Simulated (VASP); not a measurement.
Geometry relaxation of In4Te3 (part 1 of 6)

System: In4Te3 (slab, 7 atoms in the cell).
Method: Kohn-Sham DFT of a periodic cell, RPBE, VASP PAW PBE potentials, recommended, no spin polarisation (VASP 6.6.1).

The structure derives from an entry of the Crystallography Open Database. It belongs to a series of runs on one base structure; here: xc = RPBE; the (1 0 0) slab of InTe, cut from the database cell, not relaxed.

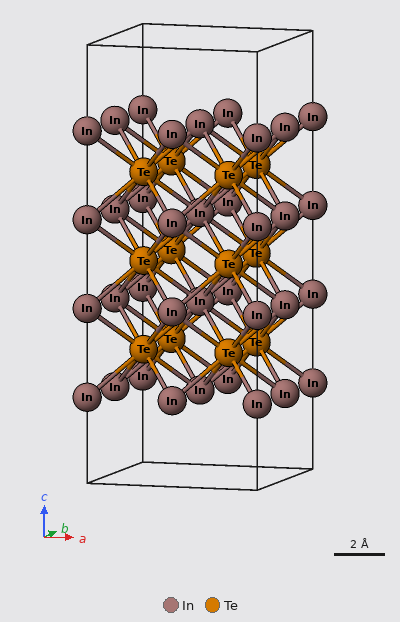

Figure 1. The starting structure (ball-and-stick view of the 2 × 2 repeat of the cell, with the vacuum cut short, seen slightly off an axis).

**INCAR**
```
PREC     = Accurate       # precision mode
ENCUT    = 520            # plane-wave cutoff, eV
EDIFF    = 1E-6           # SCF threshold, eV
ISMEAR   = -1             # smearing method
SIGMA    = 0.05           # smearing width, eV
LREAL    = False          # projectors in reciprocal space
LASPH    = True           # aspherical terms in the spheres
NELM     = 60             # most SCF steps
ALGO     = Normal         # electronic algorithm
ISIF     = 2              # what is computed and relaxed
LWAVE    = False          # write WAVECAR
LCHARG   = False          # write CHGCAR
LDIPOL   = True         
IDIPOL   = 3            
DIPOL    = 0.5 0.5 0.500
GGA      = RP             # functional
IBRION   = 2              # ionic algorithm
NSW      = 60             # ionic steps
EDIFFG   = -0.01          # ionic threshold
```

**KPOINTS**
```
regular mesh
0
Gamma
  5 5 1
```

**POSCAR**
```
In4Te3
1.0
    3.6100000000      0.0000000000      0.0000000000
    0.0000000000      3.6100000000      0.0000000000
    0.0000000000      0.0000000000     25.8300000000
In Te
4 3
Selective dynamics
Direct
    0.0000000000      0.0000000000      0.2903600465  F F F
    0.0000000000      0.0000000000      0.4301200155  F F F
    0.0000000000      0.0000000000      0.5698799845  T T T
    0.0000000000      0.0000000000      0.7096399535  T T T
    0.5000000000      0.5000000000      0.3602400310  F F F
    0.5000000000      0.5000000000      0.5000000000  T T T
    0.5000000000      0.5000000000      0.6397599690  T T T
```

Run as:
```bash
cat potpaw_PBE.64/In_d/POTCAR potpaw_PBE.64/Te/POTCAR > POTCAR
mpirun -np 1 vasp_std > vasp.out
```

**OSZICAR**
```
N       E                     dE             d eps       ncg     rms          rms(c)
DAV:   1     0.662353949980E+03    0.66235E+03   -0.30930E+04   528   0.163E+03
DAV:   2     0.657402051220E+02   -0.59661E+03   -0.58491E+03   538   0.409E+02
DAV:   3    -0.116114460817E+02   -0.77352E+02   -0.75860E+02   598   0.182E+02
DAV:   4    -0.159951656052E+02   -0.43837E+01   -0.43389E+01   592   0.435E+01
DAV:   5    -0.162231744053E+02   -0.22801E+00   -0.22793E+00   800   0.879E+00    0.123E+01
DAV:   6    -0.159032410085E+02    0.31993E+00   -0.12304E+00   656   0.826E+00    0.792E+00
DAV:   7    -0.159435468073E+02   -0.40306E-01   -0.60444E-01   728   0.176E+01    0.140E+00
DAV:   8    -0.159095856970E+02    0.33961E-01   -0.40916E-01   686   0.344E+00    0.816E-01
DAV:   9    -0.158992548356E+02    0.10331E-01   -0.99439E-02   690   0.220E+00    0.674E-01
DAV:  10    -0.159290406666E+02   -0.29786E-01   -0.36570E-01   790   0.422E+00    0.604E-01
DAV:  11    -0.158997930725E+02    0.29248E-01   -0.46363E-01   758   0.440E+00    0.230E-01
DAV:  12    -0.158956544100E+02    0.41387E-02   -0.42036E-02   734   0.135E+00    0.154E-01
DAV:  13    -0.158955352079E+02    0.11920E-03   -0.32895E-03   584   0.324E-01    0.184E-01
DAV:  14    -0.158954455636E+02    0.89644E-04   -0.31959E-04   798   0.771E-02    0.199E-01
DAV:  15    -0.158955440885E+02   -0.98525E-04   -0.19844E-05   550   0.377E-02    0.223E-01
DAV:  16    -0.158949682131E+02    0.57588E-03   -0.45648E-04   642   0.136E-01    0.968E-02
DAV:  17    -0.158948754572E+02    0.92756E-04   -0.10207E-04   680   0.655E-02    0.109E-01
DAV:  18    -0.158949002209E+02   -0.24764E-04   -0.28419E-05   614   0.324E-02    0.117E-01
DAV:  19    -0.158949657273E+02   -0.65506E-04   -0.44626E-05   504   0.343E-02    0.976E-02
DAV:  20    -0.158950366711E+02   -0.70944E-04   -0.63599E-05   642   0.496E-02    0.785E-02
DAV:  21    -0.158950415197E+02   -0.48487E-05   -0.46970E-06   560   0.144E-02    0.763E-02
DAV:  22    -0.158950433641E+02   -0.18443E-05   -0.50720E-07   340   0.500E-03    0.791E-02
DAV:  23    -0.158950525982E+02   -0.92342E-05   -0.65724E-06   436   0.219E-02    0.494E-02
DAV:  24    -0.158951041324E+02   -0.51534E-04   -0.17577E-05   488   0.265E-02    0.765E-02
DAV:  25    -0.158951005382E+02    0.35942E-05   -0.32237E-06   396   0.180E-02    0.697E-02
DAV:  26    -0.158951006674E+02   -0.12915E-06   -0.55605E-07   334   0.568E-03
   1 F= -.15895101E+02 E0= -.15868429E+02  d E =-.158951E+02
       N       E                     dE             d eps       ncg     rms          rms(c)
DAV:   1    -0.159152006628E+02   -0.20100E-01   -0.13863E+01   572   0.124E+01    0.114E+00
DAV:   2    -0.159597659652E+02   -0.44565E-01   -0.46810E-01   760   0.386E+00    0.430E-01
DAV:   3    -0.160022879247E+02   -0.42522E-01   -0.62798E-01   774   0.539E+00    0.701E-01
DAV:   4    -0.159566687019E+02    0.45619E-01   -0.31861E-01   828   0.330E+00    0.330E-01
DAV:   5    -0.159567079232E+02   -0.39221E-04   -0.35867E-03   626   0.346E-01    0.286E-01
DAV:   6    -0.159566882792E+02    0.19644E-04   -0.39097E-04   704   0.133E-01    0.233E-01
DAV:   7    -0.159566851111E+02    0.31681E-05   -0.62074E-05   654   0.615E-02    0.175E-01
DAV:   8    -0.159566663498E+02    0.18761E-04   -0.21797E-04   598   0.136E-01    0.534E-02
DAV:   9    -0.159566717320E+02   -0.53822E-05   -0.46088E-05   712   0.419E-02    0.442E-02
DAV:  10    -0.159566732142E+02   -0.14822E-05   -0.70496E-06   528   0.247E-02    0.266E-02
DAV:  11    -0.159566748779E+02   -0.16637E-05   -0.26106E-06   362   0.908E-03    0.154E-02
DAV:  12    -0.159566797430E+02   -0.48650E-05   -0.39176E-06   398   0.124E-02    0.644E-03
DAV:  13    -0.159566813578E+02   -0.16149E-05   -0.63030E-07   354   0.539E-03    0.304E-03
DAV:  14    -0.159566820759E+02   -0.71802E-06   -0.10330E-07   328   0.313E-03
   2 F= -.15956682E+02 E0= -.15931486E+02  d E =-.615814E-01
       N       E                     dE             d eps       ncg     rms          rms(c)
DAV:   1    -0.157609368970E+02    0.19574E+00   -0.14636E+02   604   0.494E+01    0.327E+00
DAV:   2    -0.161135191490E+02   -0.35258E+00   -0.35963E+00   692   0.821E+00    0.100E+00
DAV:   3    -0.162316500097E+02   -0.11813E+00   -0.15431E+00   806   0.124E+01    0.141E+00
DAV:   4    -0.161113807749E+02    0.12027E+00   -0.85919E-01   788   0.460E+00    0.950E-01
DAV:   5    -0.161127902896E+02   -0.14095E-02   -0.14078E-02   690   0.679E-01    0.816E-01
DAV:   6    -0.161129830083E+02   -0.19272E-03   -0.13210E-03   734   0.219E-01    0.697E-01
DAV:   7    -0.161128771009E+02    0.10591E-03   -0.12596E-03   662   0.280E-01    0.369E-01
DAV:   8    -0.161127562531E+02    0.12085E-03   -0.10905E-03   638   0.297E-01    0.200E-01
DAV:   9    -0.161127214279E+02    0.34825E-04   -0.31687E-04   752   0.102E-01    0.173E-01
DAV:  10    -0.161127116454E+02    0.97825E-05   -0.86373E-05   572   0.686E-02    0.109E-01
DAV:  11    -0.161127130384E+02   -0.13930E-05   -0.85663E-06   630   0.210E-02    0.111E-01
DAV:  12    -0.161127140466E+02   -0.10082E-05   -0.14868E-06   370   0.811E-03    0.110E-01
DAV:  13    -0.161127161150E+02   -0.20685E-05   -0.28609E-05   606   0.589E-02    0.409E-02
DAV:  14    -0.161127169179E+02   -0.80288E-06   -0.12674E-05   560   0.279E-02    0.175E-02
DAV:  15    -0.161127169662E+02   -0.48313E-07   -0.11687E-06   336   0.871E-03
   3 F= -.16112717E+02 E0= -.16091241E+02  d E =-.217616E+00
       N       E                     dE             d eps       ncg     rms          rms(c)
DAV:   1    -0.149578715433E+02    0.11548E+01   -0.97480E+02   628   0.180E+02    0.648E+00
DAV:   2    -0.163687755161E+02   -0.14109E+01   -0.14250E+01   664   0.174E+01    0.151E+00
DAV:   3    -0.185397410279E+02   -0.21710E+01   -0.25078E+01   770   0.220E+01    0.469E+00
DAV:   4    -0.162554405955E+02    0.22843E+01   -0.16206E+01   812   0.108E+01    0.219E+00
DAV:   5    -0.162951468270E+02   -0.39706E-01   -0.41158E-01   648   0.208E+00    0.203E+00
DAV:   6    -0.162966599497E+02   -0.15131E-02   -0.15336E-02   772   0.646E-01    0.175E+00
DAV:   7    -0.162968812214E+02   -0.22127E-03   -0.13346E-02   728   0.697E-01    0.136E+00
DAV:   8    -0.162968779685E+02    0.32529E-05   -0.68781E-03   722   0.503E-01    0.553E-01
DAV:   9    -0.162974389902E+02   -0.56102E-03   -0.28178E-03   628   0.441E-01    0.825E-01
DAV:  10    -0.162971820221E+02    0.25697E-03   -0.50092E-04   676   0.183E-01    0.656E-01
DAV:  11    -0.162969287204E+02    0.25330E-03   -0.32831E-04   702   0.155E-01    0.459E-01
DAV:  12    -0.162967604063E+02    0.16831E-03   -0.55467E-04   646   0.171E-01    0.167E-01
DAV:  13    -0.162967826100E+02   -0.22204E-04   -0.11901E-04   622   0.766E-02    0.133E-01
DAV:  14    -0.162967744677E+02    0.81423E-05   -0.16941E-04   674   0.105E-01    0.176E-02
DAV:  15    -0.162967844734E+02   -0.10006E-04   -0.33208E-05   662   0.334E-02    0.279E-02
DAV:  16    -0.162967851124E+02   -0.63907E-06   -0.30365E-06   484   0.147E-02
   4 F= -.16296785E+02 E0= -.16278082E+02  d E =-.401684E+00
       N       E                     dE             d eps       ncg     rms          rms(c)
DAV:   1     0.234349770255E+02    0.39732E+02   -0.30611E+03   540   0.287E+02    0.700E+01
DAV:   2    -0.180881798692E+02   -0.41523E+02   -0.44727E+02   646   0.871E+01    0.155E+01
DAV:   3    -0.841916883045E+02   -0.66104E+02   -0.67936E+02   788   0.946E+01    0.359E+01
DAV:   4    -0.143393282372E+02    0.69852E+02   -0.20609E+02   742   0.660E+01    0.201E+01
DAV:   5    -0.175725629668E+02   -0.32332E+01   -0.35181E+01   608   0.172E+01    0.177E+01
DAV:   6    -0.165390329537E+02    0.10335E+01   -0.71124E+00   800   0.760E+00    0.150E+01
DAV:   7    -0.163901996364E+02    0.14883E+00   -0.12864E+00   744   0.562E+00    0.137E+01
DAV:   8    -0.163819760628E+02    0.82236E-02   -0.19523E-01   680   0.253E+00    0.129E+01
DAV:   9    -0.163781584463E+02    0.38176E-02   -0.25495E-02   750   0.769E-01    0.123E+01
DAV:  10    -0.163707866490E+02    0.73718E-02   -0.69415E-03   792   0.441E-01    0.108E+01
DAV:  11    -0.163312229896E+02    0.39564E-01   -0.77643E-02   662   0.196E+00    0.508E+00
DAV:  12    -0.163193511637E+02    0.11872E-01   -0.13120E-02   598   0.655E-01    0.378E+00
DAV:  13    -0.163118124527E+02    0.75387E-02   -0.93734E-03   724   0.889E-01    0.241E+00
DAV:  14    -0.163095664546E+02    0.22460E-02   -0.19950E-03   694   0.231E-01    0.261E+00
DAV:  15    -0.163033311150E+02    0.62353E-02   -0.22488E-02   694   0.105E+00    0.123E+00
DAV:  16    -0.163030926244E+02    0.23849E-03   -0.11523E-03   680   0.256E-01    0.719E-01
DAV:  17    -0.163031133609E+02   -0.20736E-04   -0.50248E-04   768   0.150E-01    0.365E-01
DAV:  18    -0.163030582068E+02    0.55154E-04   -0.13707E-04   618   0.623E-02    0.307E-01
DAV:  19    -0.163031094922E+02   -0.51285E-04   -0.43828E-05   546   0.360E-02    0.217E-01
DAV:  20    -0.163031438037E+02   -0.34311E-04   -0.42875E-05   466   0.262E-02    0.202E-01
DAV:  21    -0.163031274385E+02    0.16365E-04   -0.65808E-05   552   0.287E-02    0.204E-01
DAV:  22    -0.163031410420E+02   -0.13603E-04   -0.98941E-06   488   0.105E-02    0.200E-01
DAV:  23    -0.163031484898E+02   -0.74478E-05   -0.24905E-06   412   0.101E-02    0.186E-01
DAV:  24    -0.163031658054E+02   -0.17316E-04   -0.12383E-05   414   0.183E-02    0.144E-01
DAV:  25    -0.163031762009E+02   -0.10396E-04   -0.50404E-06   438   0.112E-02    0.125E-01
DAV:  26    -0.163031752397E+02    0.96127E-06   -0.12246E-06   406   0.511E-03
   5 F= -.16303175E+02 E0= -.16290492E+02  d E =-.408075E+00
       N       E                     dE             d eps       ncg     rms          rms(c)
DAV:   1    -0.144144390530E+02    0.18887E+01   -0.70219E+02   530   0.133E+02    0.295E+00
DAV:   2    -0.163222648313E+02   -0.19078E+01   -0.19414E+01   598   0.187E+01    0.891E-01
DAV:   3    -0.168189139785E+02   -0.49665E+00   -0.59783E+00   744   0.178E+01    0.211E+00
DAV:   4    -0.163491300910E+02    0.46978E+00   -0.46148E+00   838   0.570E+00    0.790E-01
DAV:   5    -0.163517479634E+02   -0.26179E-02   -0.59562E-02   644   0.137E+00    0.627E-01
DAV:   6    -0.163517317483E+02    0.16215E-04   -0.44023E-03   664   0.526E-01    0.560E-01
DAV:   7    -0.163517443578E+02   -0.12610E-04   -0.17746E-03   664   0.347E-01    0.374E-01
DAV:   8    -0.163517302886E+02    0.14069E-04   -0.48241E-03   680   0.637E-01    0.177E-01
DAV:   9    -0.163516448417E+02    0.85447E-04   -0.17243E-03   618   0.244E-01    0.113E-01
DAV:  10    -0.163517147958E+02   -0.69954E-04   -0.53488E-04   710   0.185E-01    0.597E-02
DAV:  11    -0.163517425777E+02   -0.27782E-04   -0.10821E-04   572   0.706E-02    0.338E-02
DAV:  12    -0.163517445962E+02   -0.20185E-05   -0.23871E-05   564   0.477E-02    0.218E-02
DAV:  13    -0.163517621098E+02   -0.17514E-04   -0.51201E-05   506   0.620E-02    0.141E-02
DAV:  14    -0.163517638857E+02   -0.17758E-05   -0.10216E-05   566   0.252E-02    0.952E-03
DAV:  15    -0.163517646406E+02   -0.75495E-06   -0.10349E-06   380   0.630E-03
   6 F= -.16351765E+02 E0= -.16339476E+02  d E =-.456664E+00
       N       E                     dE             d eps       ncg     rms          rms(c)
DAV:   1    -0.161474922307E+02    0.20427E+00   -0.13097E+02   562   0.500E+01    0.294E+00
DAV:   2    -0.164770790497E+02   -0.32959E+00   -0.33960E+00   664   0.106E+01    0.971E-01
DAV:   3    -0.165584600700E+02   -0.81381E-01   -0.91508E-01   784   0.545E+00    0.120E+00
DAV:   4    -0.164763577014E+02    0.82102E-01   -0.52210E-01   830   0.445E+00    0.870E-01
DAV:   5    -0.164773777705E+02   -0.10201E-02   -0.16748E-02   704   0.112E+00    0.710E-01
DAV:   6    -0.164774194432E+02   -0.41673E-04   -0.39835E-03   592   0.420E-01    0.593E-01
DAV:   7    -0.164774548579E+02   -0.35415E-04   -0.11637E-03   578   0.291E-01    0.364E-01
DAV:   8    -0.164774748211E+02   -0.19963E-04   -0.11486E-03   630   0.381E-01    0.118E-01
DAV:   9    -0.164774499467E+02    0.24874E-04   -0.30996E-04   692   0.174E-01    0.960E-02
DAV:  10    -0.164774522430E+02   -0.22963E-05   -0.70805E-05   672   0.460E-02    0.699E-02
DAV:  11    -0.164774524237E+02   -0.18065E-06   -0.60622E-06   570   0.226E-02
   7 F= -.16477452E+02 E0= -.16463517E+02  d E =-.125688E+00
       N       E                     dE             d eps       ncg     rms          rms(c)
DAV:   1    -0.821996198037E+01    0.82575E+01   -0.22171E+03   572   0.378E+02    0.171E+01
DAV:   2    -0.164064742290E+02   -0.81865E+01   -0.83856E+01   564   0.473E+01    0.536E+00
DAV:   3    -0.171245581707E+02   -0.71808E+00   -0.78606E+00   688   0.154E+01    0.472E+00
DAV:   4    -0.169027976791E+02    0.22176E+00   -0.77291E+00   776   0.842E+00    0.526E+00
DAV:   5    -0.167368264924E+02    0.16597E+00   -0.68711E-01   732   0.412E+00    0.403E+00
DAV:   6    -0.167364811627E+02    0.34533E-03   -0.65950E-02   646   0.188E+00    0.337E+00
DAV:   7    -0.167357021129E+02    0.77905E-03   -0.14433E-02   672   0.122E+00    0.266E+00
DAV:   8    -0.167343268525E+02    0.13753E-02   -0.36313E-03   606   0.526E-01    0.210E+00
DAV:   9    -0.167322254051E+02    0.21014E-02   -0.98273E-03   626   0.108E+00    0.620E-01
DAV:  10    -0.167320102227E+02    0.21518E-03   -0.17714E-03   702   0.363E-01    0.299E-01
DAV:  11    -0.167320867346E+02   -0.76512E-04   -0.56999E-04   696   0.233E-01    0.265E-01
DAV:  12    -0.167322318751E+02   -0.14514E-03   -0.61567E-04   676   0.191E-01    0.220E-01
DAV:  13    -0.167321105190E+02    0.12136E-03   -0.49986E-04   662   0.163E-01    0.918E-02
DAV:  14    -0.167321002823E+02    0.10237E-04   -0.10567E-04   676   0.937E-02    0.748E-02
DAV:  15    -0.167321037456E+02   -0.34633E-05   -0.10868E-05   544   0.246E-02    0.701E-02
DAV:  16    -0.167321100053E+02   -0.62596E-05   -0.14801E-06   414   0.818E-03    0.615E-02
DAV:  17    -0.167321232233E+02   -0.13218E-04   -0.16670E-05   486   0.250E-02    0.207E-02
DAV:  18    -0.167321303290E+02   -0.71057E-05   -0.35092E-06   448   0.132E-02    0.986E-03
DAV:  19    -0.167321310014E+02   -0.67237E-06   -0.50157E-07   360   0.528E-03
   8 F= -.16732131E+02 E0= -.16711207E+02  d E =-.380366E+00
       N       E                     dE             d eps       ncg     rms          rms(c)
DAV:   1     0.600633654733E+02    0.76795E+02   -0.60639E+03   536   0.596E+02    0.110E+02
DAV:   2    -0.174081009992E+02   -0.77471E+02   -0.85440E+02   596   0.146E+02    0.259E+01
DAV:   3    -0.652485168432E+02   -0.47840E+02   -0.40480E+02   734   0.704E+01    0.382E+01
DAV:   4    -0.145655685434E+02    0.50683E+02   -0.56013E+02   806   0.557E+01    0.244E+01
DAV:   5    -0.222592554460E+02   -0.76937E+01   -0.69927E+01   632   0.231E+01    0.290E+01
DAV:   6    -0.173825744102E+02    0.48767E+01   -0.44873E+01   742   0.155E+01    0.254E+01
DAV:   7    -0.173212700109E+02    0.61304E-01   -0.18227E+00   614   0.480E+00    0.245E+01
DAV:   8    -0.172672064803E+02    0.54064E-01   -0.21325E-01   672   0.203E+00    0.227E+01
DAV:   9    -0.172064230927E+02    0.60783E-01   -0.67305E-02   672   0.208E+00    0.192E+01
DAV:  10    -0.171550063960E+02    0.51417E-01   -0.65647E-02   704   0.195E+00    0.161E+01
DAV:  11    -0.170947571997E+02    0.60249E-01   -0.53020E-02   688   0.177E+00    0.124E+01
DAV:  12    -0.170729495748E+02    0.21808E-01   -0.14176E-02   744   0.850E-01    0.109E+01
DAV:  13    -0.170477470665E+02    0.25203E-01   -0.18783E-02   704   0.126E+00    0.820E+00
DAV:  14    -0.170168288900E+02    0.30918E-01   -0.53301E-02   638   0.182E+00    0.368E+00
DAV:  15    -0.170117130227E+02    0.51159E-02   -0.97799E-03   694   0.748E-01    0.214E+00
DAV:  16    -0.170109732538E+02    0.73977E-03   -0.74055E-04   688   0.170E-01    0.209E+00
DAV:  17    -0.170092009430E+02    0.17723E-02   -0.68458E-03   640   0.608E-01    0.104E+00
DAV:  18    -0.170088646343E+02    0.33631E-03   -0.17537E-03   548   0.308E-01    0.467E-01
DAV:  19    -0.170087909607E+02    0.73674E-04   -0.17414E-04   728   0.725E-02    0.420E-01
DAV:  20    -0.170087928905E+02   -0.19297E-05   -0.67017E-05   616   0.523E-02    0.350E-01
```

Timing: the RPBE relaxation behind this (7 atoms in its input) took 43 min on one MPI rank of Intel Xeon 6975P-C (Granite Rapids). The host was shared with other jobs, which can slow a run.
